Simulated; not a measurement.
## Two runs on Zn₃C

System: Zn₃C (Pm-3m, 4 atoms in the cell).
Method of run 1: DFT PBE, scalar-relativistic, plane waves, PAW, spin-polarised.

The structure was made by a generator, so it may or may not be a known phase. Text and figures count atoms from 1; the logs count them from 0 in places.

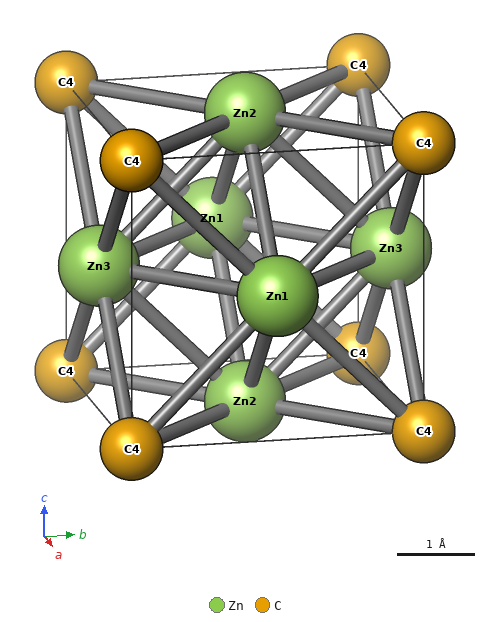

Figure 1. The structure (ball-and-stick view of the cell of the calculation, seen slightly off an axis; atoms are numbered from 1 in the order of the input).

Input file, run 1:
```yaml
crystal:
  lattice:
    - [3.90198763, 0.0, 0.0]
    - [0.0, 3.90198763, 0.0]
    - [0.0, 0.0, 3.90198763]
  atoms:
    - { symbol: Zn, position: [0.0, 0.5, 0.5] }
    - { symbol: Zn, position: [0.5, 0.5, 0.0] }
    - { symbol: Zn, position: [0.5, 0.0, 0.5] }
    - { symbol: C, position: [0.0, 0.0, 0.0], spin: 1.0 }
basis:
  ecutwfc: 420
kpoints:
  mp_grid: { grid: [4, 4, 4] }
hamiltonian:
  xc: pbe
scf:
  occupations: { method: gaussian, width: 0.1 }
  lower_state_search: "off"
output:
  forces: true
  stress: true
  eigenvalues: true
  populations: true
magnetization:
  spin_polarized: true
```

Launched with:
```bash
dft run input.yaml --threads 1 --pin off --max-ram 2560MiB --backend cpu --events-out ev --progress --plain --runs-dir out
```

Hardware: 1 thread of Arm Neoverse V1, 24 GiB of memory available, shared host.

Output, shortened to warnings, some set-up lines, iterations and results (run 1):
```
Basis set: ecut = 420 eV, 1189 PW (Γ), exchange–correlation on 54×54×54 points (8 copies of the dense FFT grid, shifted against one another)
Symmetry: 48 space group operations
k-points: 10 of 64
Initial density: superposition of atomic densities (chi_scale 0.1, normalization cell, long waves kept (reshape's long-wave potential 0.02 eV rms))
[...]
SCF iter   1: F=—  HF=-10203.409181 eV  |F-HF|=—  |Δ(HF+E_count)|=         —  Δρ=2.02e-2 (↑1.37e-2 ↓2.02e-2)  dr2=7.87e-1  dr2_m=4.93e-2  M=0.522 μB ∫|m|=0.644 μB  β_m=0.30  …
SCF iter   2: F=—  HF=-10203.361404 eV  |F-HF|=—  |Δ(HF+E_count)|=   4.78e-2  Δρ=1.39e-2 (↑1.29e-2 ↓1.39e-2)  dr2=2.47e-1  dr2_m=3.96e-2  M=0.418 μB ∫|m|=0.578 μB  β_m=0.30  …
SCF iter   3: F=—  HF=-10203.352471 eV  |F-HF|=—  |Δ(HF+E_count)|=   8.93e-3  Δρ=1.03e-2 (↑1.03e-2 ↓7.67e-3)  dr2=6.07e-2  dr2_m=2.63e-2  M=0.394 μB ∫|m|=0.535 μB  β_m=0.30  …
SCF iter   4: F=—  HF=-10203.355203 eV  |F-HF|=—  |Δ(HF+E_count)|=   2.73e-3  Δρ=6.62e-3 (↑6.62e-3 ↓5.09e-3)  dr2=4.10e-3  dr2_m=1.80e-2  M=0.361 μB ∫|m|=0.492 μB  β_m=0.30  …
SCF iter   5: F=—  HF=-10203.363557 eV  |F-HF|=—  |Δ(HF+E_count)|=   8.35e-3  Δρ=4.96e-3 (↑4.69e-3 ↓4.96e-3)  dr2=3.32e-4  dr2_m=1.26e-2  M=0.334 μB ∫|m|=0.461 μB  β_m=0.30  …
[... 9 lines ...]
SCF iter  15: F=—  HF=-10203.389072 eV  |F-HF|=—  |Δ(HF+E_count)|=   2.32e-5  Δρ=1.04e-4 (↑9.00e-5 ↓1.04e-4)  dr2=4.68e-5  dr2_m=1.35e-7  M=0.091 μB ∫|m|=0.102 μB  β_m=0.97  …
SCF iter  16: F=—  HF=-10203.389065 eV  |F-HF|=—  |Δ(HF+E_count)|=   6.80e-6  Δρ=9.99e-6 (↑9.99e-6 ↓9.98e-6)  dr2=4.66e-7  dr2_m=2.37e-9  M=0.087 μB ∫|m|=0.097 μB  β_m=0.96  …
SCF iter  17: F=—  HF=-10203.389065 eV  |F-HF|=—  |Δ(HF+E_count)|=   1.20e-8  Δρ=7.18e-6 (↑5.69e-6 ↓7.18e-6)  dr2=2.00e-7  dr2_m=1.10e-9  M=0.087 μB ∫|m|=0.097 μB  β_m=0.98  …
SCF iter  18: F=-10203.389065 eV  HF=-10203.389065 eV  |F-HF|=1.82e-11  |Δ(HF+E_count)|=   1.86e-8  Δρ=3.34e-7 (↑2.43e-7 ↓3.34e-7)  dr2=1.26e-10  dr2_m=2.27e-11  M=0.087 μB …
SCF 1 converged in 18 iterations: F = -10203.389065 eV  dr2 = 1.26e-10
SCF converged after 18 iterations
Magnetization: 0.0869 μB (20.0434 up, 19.9566 down)
Absolute magnetization: 0.0966 μB (∫|ρ↑−ρ↓|, with the PAW one-centre terms)
Spin contamination: 0.0059 ħ² per cell (⟨S²⟩ above its minimum at these occupations)
Per-site moments (μB) at R_I (Å): [(0.0004596439721983424, 1.1381377892275977), (0.00045964397219834893, 1.1381377892275977), (0.0004596439721983849, 1.1381377892275977), (0.0736284872041938, 1.1381377892275977)]
Free energy (F): -10203.389065 eV
Harris-Foulkes:  -10203.389065 eV  (|F-HF|=1.82e-11)
Internal energy: -10203.369845 eV  (E = F + TS)
E sigma→0 (E₀):  -10203.379455 eV
Entropy (-TS):   -0.019220 eV (-4.805 meV/atom)
Fermi energy:    8.846360 eV
--- Per-component energies (eV) ---
  E_band       = 100.936613
  E_kinetic    = 464.793133
  E_local      = -5004.107880  (includes V_loc(G=0)·N_el)
  E_nonlocal   = 1865.133183
  E_hartree    = 2086.316466
  E_xc         = -454.868032
  E_vxc        = -208.922356  (∫ρ·V_xc dr)
  E_paw        = -5576.998349  (= ΣΔE_a)
  E_vpaw       = -1188.591305  (= ΣTr[D̂ρ^β])
  E_aug_tail   = -0.000898  (compensation charges beyond the density's cutoff)
  E_ewald      = -3583.637468
  E_smearing   = -0.019220  (= −TS)
  E_closure    = 0.000000  (closes the sum)
  Σ components = -10203.389065   (vs F -10203.389065, Δ=0.00e0)
--- Forces (eV/Å), atoms counted from 1 ---
  atom   1  Zn     0.00000000     0.00000000     0.00000000
  atom   2  Zn     0.00000000    -0.00000000     0.00000000
  atom   3  Zn     0.00000000    -0.00000000     0.00000000
  atom   4  C     -0.00000000    -0.00000000     0.00000000
  max |Σ_I F_I| component: 5.21e-29 eV/Å
--- Stress (GPa, compression-positive) ---
       -9.254513       0.000000       0.000000
       -0.000000      -9.254513      -0.000000
        0.000000      -0.000000      -9.254513
  P = ⅓ Tr σ = -9.2545 GPa (-92.545 kbar)
--- Löwdin populations: 4 sites ---
  site symbol       q [e]    m [muB]
     0     Zn     11.2322    -0.0030
     1     Zn     11.2322    -0.0030
     2     Zn     11.2322    -0.0030
     3      C      5.3751     0.0913
  spilling = 0.023210 (of n_electrons = 40.000000)
```

For run 2 the input was changed thus:
```diff
-    - [3.90198763, 0.0, 0.0]
-    - [0.0, 3.90198763, 0.0]
-    - [0.0, 0.0, 3.90198763]
+    - [3.7063880496, 0.0, 0.0]
+    - [0.0, 3.7063880496, 0.0]
+    - [0.0, 0.0, 3.7063880496]
-  mp_grid: { grid: [4, 4, 4] }
+  mp_grid: { grid: [6, 6, 6] }
```

Predict how the results change.

With the same functional and potentials, run 2 lies 107.5 meV per atom lower (other lines of the input change too). The net moment of the cell goes from 0.09 to 0.00 μB. The pressure goes from −9.25 to 0.14 GPa. The volume per atom goes from 14.85 to 12.73 Å³. The SCF takes 17 iterations against 18. The irreducible k-points go from 10 to 20. The plane waves at Γ go from 1189 to 1021. On the same kind of shared host run 2 took about 1.6 times as long.

Output, shortened to warnings, some set-up lines, iterations and results (run 2):
```
WARN: the starting moments were not kept: the SCF closed with an absolute magnetisation of 7.2e-6 μB, where they sum to 1 μB in size (1 site). That is at most 0.1 of that sum. Measured as dr2_m measures the in/out step, that magnetisation stands 6.9e-12 eV from none, at or under the dr2_threshold of 1.0e-7 eV: it is no larger than a step whose dr2_m would equal this threshold. The system may hold …
Basis set: ecut = 420 eV, 1021 PW (Γ), exchange–correlation on 50×50×50 points (8 copies of the dense FFT grid, shifted against one another)
Symmetry: 48 space group operations
k-points: 20 of 216
Initial density: superposition of atomic densities (chi_scale 0.1, normalization cell, long waves kept (reshape's long-wave potential 0.01 eV rms))
[...]
SCF iter   1: F=—  HF=-10203.944906 eV  |F-HF|=—  |Δ(HF+E_count)|=         —  Δρ=3.05e-2 (↑1.50e-2 ↓3.05e-2)  dr2=1.48e0  dr2_m=9.13e-2  M=0.343 μB ∫|m|=0.476 μB  β_m=0.30  …
SCF iter   2: F=—  HF=-10203.813653 eV  |F-HF|=—  |Δ(HF+E_count)|=   1.31e-1  Δρ=2.00e-2 (↑1.29e-2 ↓2.00e-2)  dr2=4.76e-1  dr2_m=5.59e-2  M=0.337 μB ∫|m|=0.412 μB  β_m=0.30  …
SCF iter   3: F=—  HF=-10203.763258 eV  |F-HF|=—  |Δ(HF+E_count)|=   5.04e-2  Δρ=1.41e-2 (↑1.41e-2 ↓1.07e-2)  dr2=6.76e-2  dr2_m=4.98e-2  M=0.239 μB ∫|m|=0.333 μB  β_m=0.30  …
SCF iter   4: F=—  HF=-10203.770677 eV  |F-HF|=—  |Δ(HF+E_count)|=   7.42e-3  Δρ=9.58e-3 (↑9.58e-3 ↓7.55e-3)  dr2=8.38e-3  dr2_m=3.25e-2  M=0.204 μB ∫|m|=0.292 μB  β_m=0.30  …
SCF iter   5: F=—  HF=-10203.784268 eV  |F-HF|=—  |Δ(HF+E_count)|=   1.36e-2  Δρ=6.91e-3 (↑6.91e-3 ↓6.58e-3)  dr2=2.97e-4  dr2_m=2.11e-2  M=0.182 μB ∫|m|=0.258 μB  β_m=0.30  …
[... 8 lines ...]
SCF iter  14: F=—  HF=-10203.819104 eV  |F-HF|=—  |Δ(HF+E_count)|=   1.08e-6  Δρ=1.47e-5 (↑1.47e-5 ↓1.01e-5)  dr2=1.66e-7  dr2_m=3.05e-8  M=0.000 μB ∫|m|=0.000 μB  β_m=0.73  …
SCF iter  15: F=-10203.819104 eV  HF=-10203.819104 eV  |F-HF|=1.27e-8  |Δ(HF+E_count)|=   2.81e-8  Δρ=6.12e-6 (↑3.19e-6 ↓6.12e-6)  dr2=3.16e-8  dr2_m=7.28e-9  M=0.000 μB …
SCF iter  16: F=-10203.819104 eV  HF=-10203.819104 eV  |F-HF|=7.24e-10  |Δ(HF+E_count)|=   1.45e-8  Δρ=1.38e-6 (↑1.08e-6 ↓1.38e-6)  dr2=6.52e-10  dr2_m=4.07e-10  M=0.000 μB …
SCF iter  17: F=-10203.819104 eV  HF=-10203.819104 eV  |F-HF|=1.64e-11  |Δ(HF+E_count)|=   1.50e-9  Δρ=2.24e-7 (↑2.24e-7 ↓1.35e-7)  dr2=2.55e-11  dr2_m=9.85e-12  M=0.000 μB …
SCF 1 converged in 17 iterations: F = -10203.819104 eV  dr2 = 2.55e-11
SCF converged after 17 iterations
Magnetization: 0.0000 μB (20.0000 up, 20.0000 down)
Absolute magnetization: 0.0000 μB (∫|ρ↑−ρ↓|, with the PAW one-centre terms)
Spin contamination: 0.0000 ħ² per cell (⟨S²⟩ above its minimum at these occupations)
Per-site moments (μB) at R_I (Å): [(5.776209184598052e-7, 1.0810850009771387), (5.776209183881085e-7, 1.0810850009771387), (5.776209183303346e-7, 1.0810850009771387), (2.880008460108789e-6, 1.0810850009771387)]
Free energy (F): -10203.819104 eV
Harris-Foulkes:  -10203.819104 eV  (|F-HF|=1.64e-11)
Internal energy: -10203.809688 eV  (E = F + TS)
E sigma→0 (E₀):  -10203.814396 eV
Entropy (-TS):   -0.009416 eV (-2.354 meV/atom)
Fermi energy:    11.377633 eV
--- Per-component energies (eV) ---
  E_band       = 175.095886
  E_kinetic    = 471.725412
  E_local      = -4703.810704  (includes V_loc(G=0)·N_el)
  E_nonlocal   = 1863.451474
  E_hartree    = 1971.400064
  E_xc         = -458.855451
  E_vxc        = -214.385762  (∫ρ·V_xc dr)
  E_paw        = -5574.960359  (= ΣΔE_a)
  E_vpaw       = -1184.683487  (= ΣTr[D̂ρ^β])
  E_aug_tail   = -0.001070  (compensation charges beyond the density's cutoff)
  E_ewald      = -3772.759053
  E_smearing   = -0.009416  (= −TS)
  E_closure    = 0.000000  (closes the sum)
  Σ components = -10203.819104   (vs F -10203.819104, Δ=0.00e0)
--- Forces (eV/Å), atoms counted from 1 ---
  atom   1  Zn     0.00000000     0.00000000     0.00000000
  atom   2  Zn     0.00000000    -0.00000000     0.00000000
  atom   3  Zn     0.00000000    -0.00000000     0.00000000
  atom   4  C     -0.00000000     0.00000000    -0.00000000
  max |Σ_I F_I| component: 3.71e-29 eV/Å
--- Stress (GPa, compression-positive) ---
        0.141021      -0.000000       0.000000
       -0.000000       0.141021       0.000000
        0.000000       0.000000       0.141021
  P = ⅓ Tr σ = 0.1410 GPa (1.410 kbar)
--- Löwdin populations: 4 sites ---
  site symbol       q [e]    m [muB]
     0     Zn     11.1383     0.0000
     1     Zn     11.1383     0.0000
     2     Zn     11.1383     0.0000
     3      C      5.5854     0.0000
  spilling = 0.024990 (of n_electrons = 40.000000)
```

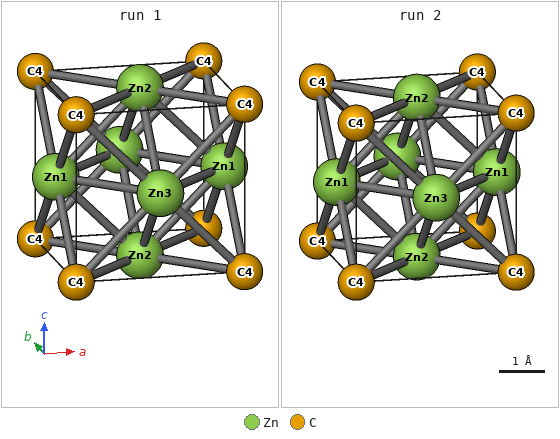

Figure 2. The two input geometries at one scale (ball-and-stick view of the cell of the calculation, seen slightly off an axis). No atom moves by more than 0.005 Å relative to the cell. Cell: a = b = c 3.902 → 3.706 Å (−5.0 %). Volume −14.3 %. Among the contacts that change: Zn1–C4 2.759 → 2.621 Å, Zn1–Zn2 2.759 → 2.621 Å.

The two runs side by side:

| quantity | run 1 | run 2 |
| --- | --- | --- |
| outcome | converged | converged |
| free energy per atom (eV) | −2550.8473 | −2550.9548 |
| energy per atom, smearing taken to zero (eV) | −2550.8449 | −2550.9536 |
| gap on the mesh (eV) | 0.00 | 0.00 |
| net moment of the cell (μB) | 0.09 | 0.00 |
| absolute moment of the cell (μB) | 0.10 | 0.00 |
| pressure (GPa) | −9.25 | 0.14 |
| volume per atom (Å³) | 14.85 | 12.73 |
| largest force (eV/Å) | 0.000 | 0.000 |
| SCF iterations | 18 | 17 |
| irreducible k-points | 10 | 20 |
| plane waves at Γ | 1189 | 1021 |
| wall time (shared host) | 4.6 s | 7.5 s |

For run 1: The cell is under a tension of 9.3 GPa at this level, so it is not at its equilibrium volume. For run 2: Warnings: some starting moments were not kept.
